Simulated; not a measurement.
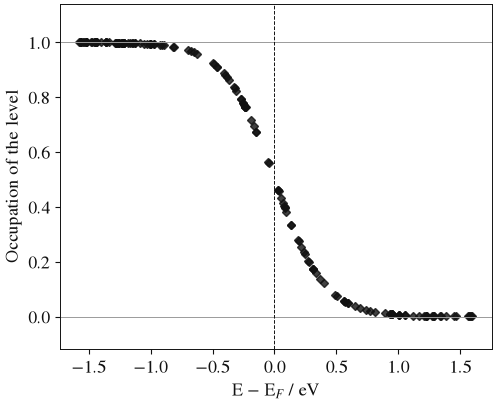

Occupations of the one-electron levels of the k mesh against their energy, from a run on Mn₃ZnN, space group Pm-3m, 5 atoms in the cell, with the program.

Which smearing scheme was used (Fermi-Dirac, Gaussian, Methfessel-Paxton or cold), and about what width?

Answer. Fermi-Dirac smearing with a width of 0.2 eV. The occupations stay between 0 and 1 and have long exponential tails; the slope at the Fermi level is 1/(4 × width).

Is that width safe?

Answer. It is wide: energies, forces and moments pick up smearing errors, and small gaps get partly filled, so it should be reduced or extrapolated to zero width.

The run behind this (5 atoms in its input) needed 47 s on one thread of Arm Neoverse V1, with a peak memory of 0.79 GiB. The host was shared, and the program was a development build.
